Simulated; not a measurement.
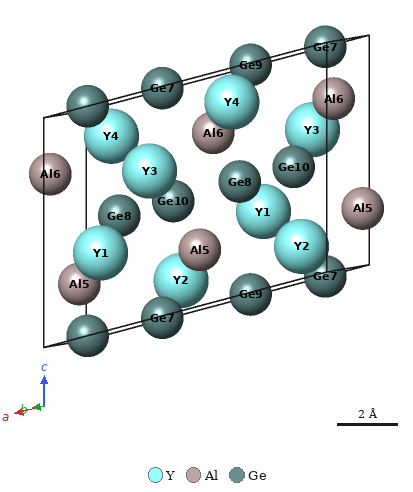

*The structure (spheres-only view of the cell 2 times as large as that of the calculation, set on its symmetry axes, seen at an oblique angle; atoms are numbered from 1 in the order of the input). An atom can appear more than once, as a periodic image.*

# Single-point calculation, with input and output: Y2AlGe2

The run: single-point calculation of Y2AlGe2 (10 atoms in the cell). Method and program: DFT r2SCAN, scalar-relativistic, plane waves, PAW, no spin polarisation.

The structure derives from an entry of the Crystallography Open Database. It belongs to a series of runs on one base structure; here: Gd -> Y on all its sites, cell and atoms relaxed. Figures and captions count atoms from 1; the log counts them from 0 in places.

Input
```yaml
crystal:
  lattice:
    - [5.0587255237, -2.8009527925, -0.0068460483]
    - [5.0587255237, 2.8009527925, -0.0068460483]
    - [-1.9835614385, 0.0, 7.4050928835]
  atoms:
    - { symbol: "Y", position: [0.2259832392, 0.4833611702, 0.3523244108] }
    - { symbol: "Y", position: [0.5166388298, 0.7740167608, 0.1476755892] }
    - { symbol: "Y", position: [0.7740167608, 0.5166388298, 0.6476755892] }
    - { symbol: "Y", position: [0.4833611702, 0.2259832392, 0.8523244108] }
    - { symbol: Al, position: [0.8417729493, 0.1582270507, 0.25] }
    - { symbol: Al, position: [0.1582270507, 0.8417729493, 0.75] }
    - { symbol: Ge, position: [0.0083560752, 0.2645660298, 0.9982478143] }
    - { symbol: Ge, position: [0.7354339702, 0.9916439248, 0.5017521857] }
    - { symbol: Ge, position: [0.9916439248, 0.7354339702, 0.0017521857] }
    - { symbol: Ge, position: [0.2645660298, 0.0083560752, 0.4982478143] }
basis:
  ecutwfc: 500
kpoints:
  mp_grid: { grid: [4, 4, 4] }
hamiltonian:
  xc: r2scan
scf:
  occupations: { method: gaussian, width: 0.1 }
output:
  forces: true
  stress: true
  eigenvalues: true
```

Launched with:
```bash
dft run input.yaml --threads 8 --pin off --max-ram 14336MiB --backend cpu --events-out ev --progress --plain --runs-dir out
```

The program's output
```
Engine: dft, aarch64-unknown-linux-gnu
Pseudopotentials: kind: paw
Pseudopotential: Y, paw, valence charge 11, recommended cutoff 500 eV (meta_gga), Y.paw
Pseudopotential: Al, paw, valence charge 3, recommended cutoff 500 eV (meta_gga), Al.paw
Pseudopotential: Ge, paw, valence charge 14, recommended cutoff 500 eV (meta_gga), Ge.paw
Functional definition: r2SCAN
  parameter k0 = 0.174
  parameter k1 = 0.065
  parameter a1 = 4.9479
  exchange = r2scan_x(k0 = k0, k1 = k1, a1 = a1)
  correlation = r2scan_c
Crystal: 10 atoms, lattice volume = 209.773 Å³
Basis set: ecut = 500 eV, 5337 PW (Γ), exchange–correlation on 180×180×240 points (64 copies of the dense FFT grid, shifted against one another)
Bands: 64, of which v1, the nominal top of the filled ones, is band 53 counted from 1 (52 counted from 0)
Symmetry: 4 space group operations
Space group: C2/c (ITA 15), of the structure as read, at distance tolerance 5.9e-5 Å
k-points: 24 of 64
Non-local potential: Y, projectors of the file, l = 0: 3, l = 1: 2, l = 2: 2, l = 3: 1
Non-local potential: Al, projectors of the file, l = 0: 2, l = 1: 2, l = 2: 1
Non-local potential: Ge, projectors of the file, l = 0: 2, l = 1: 2, l = 2: 3, l = 3: 1
PAW form: soft (Blöchl's): semilocal exchange-correlation on the pseudo side does not see the compensation charge
PAW frozen core: Y, regenerated for the run's functional (the file was generated under x = pbe(κ = 0.804, μ = 0.2195149727645171), c = pbe(β = 0.06672455060314922))
PAW frozen core: Al, regenerated for the run's functional (the file was generated under x = pbe(κ = 0.804, μ = 0.2195149727645171), c = pbe(β = 0.06672455060314922))
PAW frozen core: Ge, regenerated for the run's functional (the file was generated under x = pbe(κ = 0.804, μ = 0.2195149727645171), c = pbe(β = 0.06672455060314922))
PAW one-centre angular grid: Y, 590 points (default); XC on 160 Gauss nodes
PAW one-centre angular grid: Al, 302 points (default); XC on 160 Gauss nodes
PAW one-centre angular grid: Ge, 590 points (default); XC on 160 Gauss nodes
Initial density: superposition of atomic densities (neutral atoms: chi_scale 0, normalization atom), corrected by the library's trained network
Initial wavefunctions: pseudopotential atomic-orbital guess
Functional: x = r2scan, c = r2scan; τ floored in thin density (d = 2e-4 eV/Å³)
SCF iter   1: F=—  HF=-33739.388038 eV  |F-HF|=—  |Δ(HF+E_count)|=         —  Δρ=7.78e-3  dr2=3.02e-1  dr2_τ=3.59e-2  ethr=1.77e-3  ⟨swp⟩=6.3  Hψ=5611  notcnv=0  defer=4
preconditioner: auto → Kerker (q_TF=auto, 2.435 Å⁻¹)  [metal: Δε(μ)=0.004 eV  Ē_g=19.711 eV  σ=0.100 eV  W_gap=0.02  n_scr=48 (ndim 8)  ℏωp=25.4 eV  f_vac=0.000  D(μ)=5.25/eV (n_scr^D=28)]
SCF iter   2: F=—  HF=-33739.549256 eV  |F-HF|=—  |Δ(HF+E_count)|=   1.61e-1  Δρ=4.73e-3  dr2=1.17e-1  dr2_τ=7.80e-4  ethr=2.85e-4  ⟨swp⟩=2.0  Hψ=3091  notcnv=0  defer=103
SCF iter   3: F=—  HF=-33739.529083 eV  |F-HF|=—  |Δ(HF+E_count)|=   2.02e-2  Δρ=1.92e-3  dr2=1.52e-2  dr2_τ=5.43e-4  ethr=1.10e-4  ⟨swp⟩=2.2  Hψ=1922  notcnv=0  defer=103
SCF iter   4: F=—  HF=-33739.526608 eV  |F-HF|=—  |Δ(HF+E_count)|=   2.47e-3  Δρ=5.33e-4  dr2=5.38e-4  dr2_τ=3.28e-5  ethr=1.43e-5  ⟨swp⟩=3.0  Hψ=2671  notcnv=0  defer=103
SCF iter   5: F=—  HF=-33739.526823 eV  |F-HF|=—  |Δ(HF+E_count)|=   2.15e-4  Δρ=1.79e-4  dr2=1.25e-4  dr2_τ=3.22e-6  ethr=5.07e-7  ⟨swp⟩=2.0  Hψ=2138  notcnv=0  defer=103
SCF iter   6: F=—  HF=-33739.526849 eV  |F-HF|=—  |Δ(HF+E_count)|=   2.60e-5  Δρ=4.11e-5  dr2=6.30e-6  dr2_τ=5.04e-8  ethr=1.18e-7  ⟨swp⟩=2.0  Hψ=1849  notcnv=0  defer=103
SCF iter   7: F=—  HF=-33739.526998 eV  |F-HF|=—  |Δ(HF+E_count)|=   1.50e-4  Δρ=1.05e-5  dr2=4.99e-7  dr2_τ=5.09e-9  ethr=5.94e-9  ⟨swp⟩=3.0  Hψ=2791  notcnv=0  defer=103
SCF iter   8: F=-33739.526998 eV  HF=-33739.526998 eV  |F-HF|=3.06e-9  |Δ(HF+E_count)|=   2.23e-7  Δρ=2.75e-6  dr2=2.27e-8  dr2_τ=4.75e-10  ethr=9.43e-11  ⟨swp⟩=11.1  Hψ=6391  notcnv=0
SCF 1 converged in 8 iterations: F = -33739.526998 eV  dr2 = 2.27e-8
  greatest PAW one-centre occupation: 0.998 electrons in one spin orbital (limit 2), on the Ge atom at site 9 (counted from 0), in its partial waves of l = 2
```

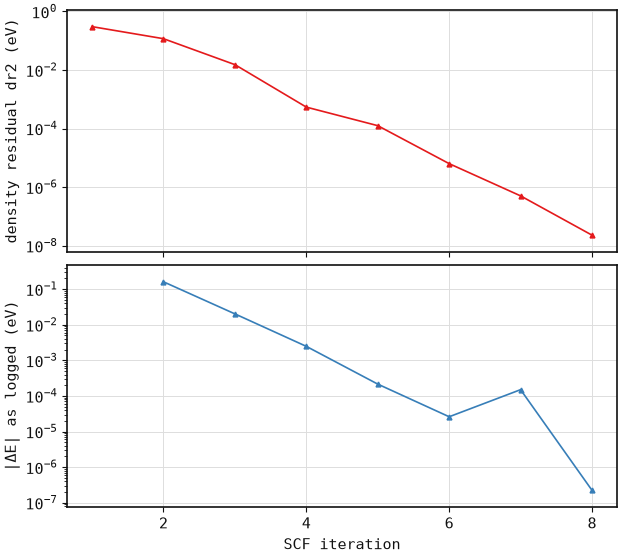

*Convergence of the self-consistent field: density residual dr2 and size of the energy change against the SCF iteration.*

The residual falls at every step.

```
SCF converged after 8 iterations
Free energy (F): -33739.526998 eV
Harris-Foulkes:  -33739.526998 eV  (|F-HF|=3.06e-9)
Internal energy: -33739.500005 eV  (E = F + TS)
E sigma→0 (E₀):  -33739.513502 eV
Entropy (-TS):   -0.026993 eV (-2.699 meV/atom)
Fermi energy:    11.174323 eV
--- Per-component energies (eV) ---
  E_band       = -850.227805
  E_kinetic    = 1720.439958
  E_local      = -12051.527743  (includes V_loc(G=0)·N_el)
  E_nonlocal   = 1895.383788
  E_hartree    = 5128.558552
  E_xc         = -1029.907330
  E_vxc        = -1233.038277  (∫ρ·V_xc dr)
  E_paw        = -20447.609069  (= ΣΔE_a)
  E_vpaw       = -1504.973330  (= ΣTr[D̂ρ^β])
  E_aug_tail   = 0.000074  (compensation charges beyond the density's cutoff)
  E_vtau       = 66.378438  (kinetic-family band-sum trace: ∫τ·v_τ [+ j·A + Jᵃ·Aᵃ] dr)
  E_ewald      = -8949.759141
  E_core_change = -5.079093  (= ΣΔE_core)
  E_smearing   = -0.026993  (= −TS)
  E_closure    = -0.000000  (closes the sum)
  Σ components = -33739.526998   (vs F -33739.526998, Δ=0.00e0)
--- Forces (eV/Å), atoms counted from 1 ---
  atom   1  Y      0.09527337     0.01827881    -0.01600401
  atom   2  Y     -0.09527337     0.01827881     0.01600401
  atom   3  Y     -0.09527337    -0.01827881     0.01600401
  atom   4  Y      0.09527337    -0.01827881    -0.01600401
  atom   5  Al     0.00000000     0.15555019    -0.00000000
  atom   6  Al     0.00000000    -0.15555019     0.00000000
  atom   7  Ge     0.09282170     0.11112929     0.06223034
  atom   8  Ge    -0.09282170     0.11112929    -0.06223034
  atom   9  Ge    -0.09282170    -0.11112929    -0.06223034
  atom  10  Ge     0.09282170    -0.11112929     0.06223034
  max |Σ_I F_I| component: 0.00e0 eV/Å
--- Stress (GPa, compression-positive) ---
        1.886240      -0.000000       0.150310
       -0.000000       1.224501      -0.000000
        0.150310      -0.000000       0.538851
  P = ⅓ Tr σ = 1.2165 GPa (12.165 kbar)
--- Band table (eV; the first three rows and the last of 24) ---
  k-point 0: bands = ["-32.7633", "-32.7367", "-32.7282", "-32.7107", "-13.5273", "-13.5269", "-13.4992", "-13.4899", "-13.4505", "-13.4334", "-13.4171", "-13.4169", "-13.3884", "-13.3833", "-13.3802", "-13.3737", "-13.3676", "-13.3673", "-13.3639", "-13.3571", "-13.3569", "-13.3538", "-13.3335", "-13.3311", "-12.2751", "-12.2445", "-12.2097", "-12.1736", "-12.1586", "-12.1049", "-12.0987", "-12.0984", "-12.0505", "-12.0081", "-12.0080", "-11.9671", "-0.3255", "1.0858", "3.6066", "3.9900", "4.5179", "5.9474", "6.7370", "8.1327", "8.2852", "8.3402", "8.3745", "8.8182", "9.6211", "9.8794", "10.0228", "10.2096", "10.5237", "10.9465", "12.9517", "13.1831", "13.6455", "13.7936", "14.1620", "14.4607", "14.6190", "14.6258", "14.8493", "14.9469"]
  k-point 1: bands = ["-32.7606", "-32.7439", "-32.7223", "-32.7120", "-13.5273", "-13.5270", "-13.4980", "-13.4914", "-13.4484", "-13.4366", "-13.4171", "-13.4169", "-13.3856", "-13.3810", "-13.3810", "-13.3745", "-13.3677", "-13.3673", "-13.3665", "-13.3601", "-13.3550", "-13.3527", "-13.3331", "-13.3314", "-12.2687", "-12.2421", "-12.2029", "-12.1856", "-12.1422", "-12.1062", "-12.1060", "-12.0904", "-12.0674", "-12.0206", "-11.9962", "-11.9694", "-0.1676", "0.8003", "3.6652", "3.9794", "4.7904", "5.8328", "6.8168", "7.7450", "8.1585", "8.5466", "8.6567", "8.7964", "9.5246", "9.8769", "9.9134", "10.0726", "10.7274", "10.7338", "12.9244", "13.2940", "13.7365", "13.9018", "14.3390", "14.3502", "14.6804", "14.7972", "14.8998", "15.1265"]
  k-point 2: bands = ["-32.7535", "-32.7535", "-32.7159", "-32.7159", "-13.5272", "-13.5272", "-13.4948", "-13.4948", "-13.4430", "-13.4430", "-13.4170", "-13.4170", "-13.3830", "-13.3830", "-13.3755", "-13.3755", "-13.3682", "-13.3682", "-13.3660", "-13.3660", "-13.3526", "-13.3526", "-13.3322", "-13.3322", "-12.2548", "-12.2548", "-12.1805", "-12.1805", "-12.1428", "-12.1428", "-12.0834", "-12.0834", "-12.0591", "-12.0591", "-11.9785", "-11.9785", "0.2611", "0.2611", "3.8206", "3.8206", "5.4125", "5.4125", "7.1497", "7.1497", "8.4289", "8.4289", "8.7183", "8.7183", "9.6988", "9.6988", "9.9942", "9.9942", "10.6249", "10.6249", "13.4141", "13.4141", "13.6804", "13.6804", "14.2059", "14.2059", "14.8306", "14.8306", "15.1175", "15.1175"]
  k-point 23: bands = ["-32.7423", "-32.7423", "-32.7270", "-32.7270", "-13.4912", "-13.4912", "-13.4790", "-13.4790", "-13.4339", "-13.4339", "-13.4270", "-13.4270", "-13.4078", "-13.4078", "-13.3907", "-13.3907", "-13.3693", "-13.3693", "-13.3611", "-13.3611", "-13.3566", "-13.3566", "-13.3458", "-13.3458", "-12.2635", "-12.2635", "-12.2164", "-12.2164", "-12.1817", "-12.1817", "-12.0487", "-12.0487", "-12.0084", "-12.0084", "-11.9881", "-11.9881", "1.3115", "1.3115", "1.7084", "1.7084", "6.5468", "6.5468", "7.4553", "7.4553", "8.2796", "8.2796", "9.3759", "9.3759", "9.8272", "9.8272", "10.5076", "10.5076", "11.1342", "11.1342", "12.2401", "12.2401", "12.7444", "12.7444", "13.3636", "13.3636", "14.3045", "14.3045", "14.6802", "14.6802"]
```

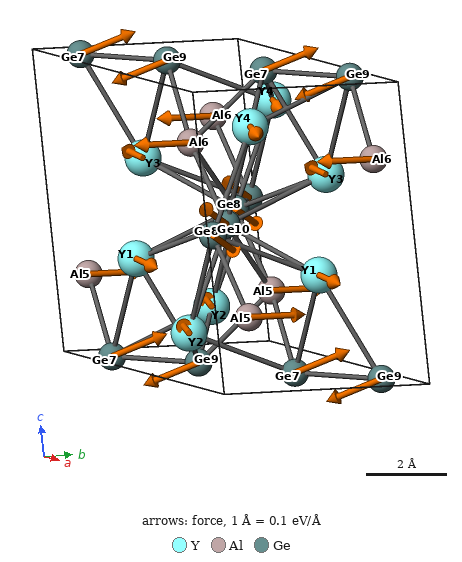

*Forces on the atoms as orange arrows (ball-and-stick view of the cell 2 times as large as that of the calculation, set on its symmetry axes, seen slightly off an axis; atoms are numbered from 1 in the order of the input).*

The largest act on all 4 Ge atoms (0.16 eV/Å); Al5, Al6 (0.16 eV/Å); all 4 Y atoms (0.10 eV/Å). The geometry is not a stationary point of this energy.

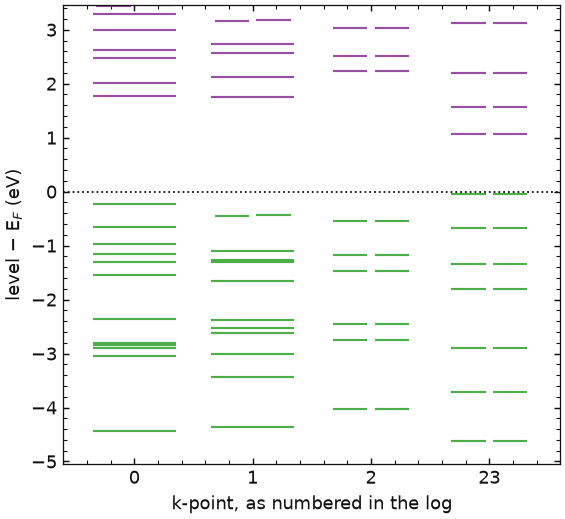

*Kohn–Sham levels near the Fermi level (dotted) at the few k-points that the log prints; levels within 0.02 eV of each other stand side by side.*

The system is metallic on the full mesh.

Summary

```tsv
quantity	value
outcome	converged
space group (tolerance 0.01 Å)	C2/c (15)
electrons treated	106
free energy	−33739.5270 eV
Fermi energy	11.174 eV
gap on the k-point mesh	none (metallic)
pressure	1.22 GPa
largest force (length of the vector)	0.158 eV/Å
hardware	8 threads of Arm Neoverse V2, 24 GiB of memory available, shared host
wall time	6.5 s (CPU time 48 s)
peak memory	1.7 GiB
```
